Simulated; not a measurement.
C$_{2}$H$_{5}$OSi (charge +1): single-point calculation

System: C$_{2}$H$_{5}$OSi, charge +1.
Method: RKS wB97M-V/def2-TZVPP.

The geometry comes from this level: PBE0-D4/def2-TZVP.

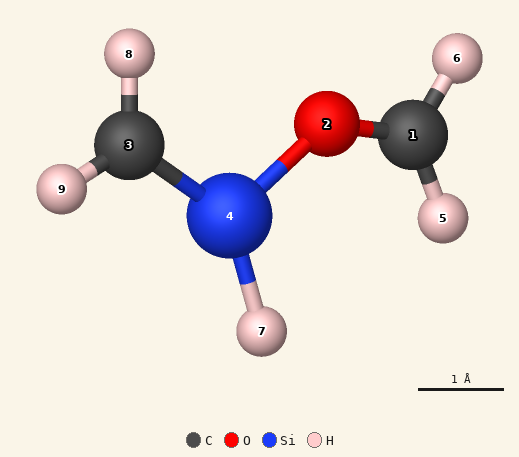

**Figure 1.** The input geometry (ball-and-stick view, seen at a tilt; atoms are numbered from 1 in the order of the input).

### Input
```yaml
crystal:
  periodic: [false, false, false]
  atoms:
    - {symbol: C, position_ang: [0.562536, 1.910404, -0.559060]}
    - {symbol: O, position_ang: [-0.047642, 0.896253, -0.189600]}
    - {symbol: C, position_ang: [-0.949722, -1.667253, 0.594947]}
    - {symbol: Si, position_ang: [0.380591, -0.767788, 0.083194]}
    - {symbol: H, position_ang: [1.628841, 1.876178, -0.800149]}
    - {symbol: H, position_ang: [-0.004456, 2.839074, -0.634808]}
    - {symbol: H, position_ang: [1.807915, -0.937048, -0.211752]}
    - {symbol: H, position_ang: [-1.928302, -1.217846, 0.722268]}
    - {symbol: H, position_ang: [-0.863370, -2.726422, 0.812179]}
basis:
  gaussian: {orbitals: def2-TZVPP}
total_charge: 1
hamiltonian: {xc: {name: wB97M-V}}
```

Launch command:
```bash
dft run in.yaml --threads 2 --pin off --events-out ev --progress --plain --max-ram 4352MiB
```

### Log
```
Functional definition: wB97M-V
  name "wB97M-V"
  cite "Mardirossian & Head-Gordon, J. Chem. Phys. 144, 214110 (2016) doi:10.1063/1.4952647"
  cite "Becke, J. Chem. Phys. 107, 8554 (1997) doi:10.1063/1.475007"
  cite "Vydrov & Van Voorhis, J. Chem. Phys. 133, 244103 (2010) doi:10.1063/1.3521275"
  # Of w^i u^j: cxij and so on, Table III.
  parameter omega = 0.3/bohr
  parameter cx = 0.15
  parameter cx01 = 1.007
  parameter cx10 = 0.259
  parameter css00 = 0.443
  parameter css04 = -1.437
  parameter css10 = -4.535
  parameter css20 = -3.390
  parameter css43 = 4.278
  parameter cos00 = 1.000
  parameter cos10 = 1.358
  parameter cos20 = 2.924
  parameter cos21 = -8.812
  parameter cos60 = -1.390
  parameter cos61 = 9.142
  parameter b = 6.0
  parameter c = 0.01
  gx(w, u) = 1 - cx + cx01*u + cx10*w
  gss(w, u) = css00 + css04*u^4 + css10*w + css20*w^2 + css43*w^4*u^3
  gos(w, u) = cos00 + cos10*w + (cos20 + cos21*u)*w^2 + (cos60 + cos61*u)*w^6
  exchange = spin_sum(e_x_unif_sr(omega)*gx(b97_w, b97_u_x)) + cx*exact_x_sr(omega) + exact_x_lr(omega)
  correlation = spin_sum(e_c_pw_mod_same_spin*gss(b97_w, b97_u_same))
      + integral(e_c_pw_mod_opposite_spin*gos(b97_w_opposite, b97_u_opposite)) + vv10(b, c)
1097 factors; their error is unknown
262 factors; integrals over basis functions are off by at most 1.1e-5 eV
mean field evaluation 1: about -12057.2334 eV, gradient 8.0e1 eV
mean field evaluation 2: about -12051.3487 eV, gradient 9.3e1 eV
mean field evaluation 4: about -12070.0861 eV, gradient 4.1e0 eV
mean field evaluation 8: about -12070.1409 eV, gradient 2.2e-1 eV
mean field evaluation 16: about -12070.1366 eV, gradient 2.6e-4 eV
mean field -12070.13655531 eV, -443.5693369752 hartree, gradient 4.3e-5 eV, S^2 0.000000; 0 other end points of the search recorded, 0 dependent functions left out
reference -12070.13660310 eV, -443.5693387317 hartree; 19, 19 occupied and 186, 186 virtual orbitals, 1097 factors
Total energy: -12070.13660310 eV, -443.5693387317 hartree
```

### Summary

```json
{"quantity": "outcome", "value": "converged"}
{"quantity": "total energy", "value": "−12070.1366 eV"}
{"quantity": "SCF solution under orbital rotations", "value": "stable"}
{"quantity": "hardware", "value": "2 threads of Intel Xeon, 180 GiB of memory available, shared host"}
{"quantity": "wall time", "value": "8.5 s (CPU time 14 s)"}
{"quantity": "peak memory", "value": "0.42 GiB"}
```
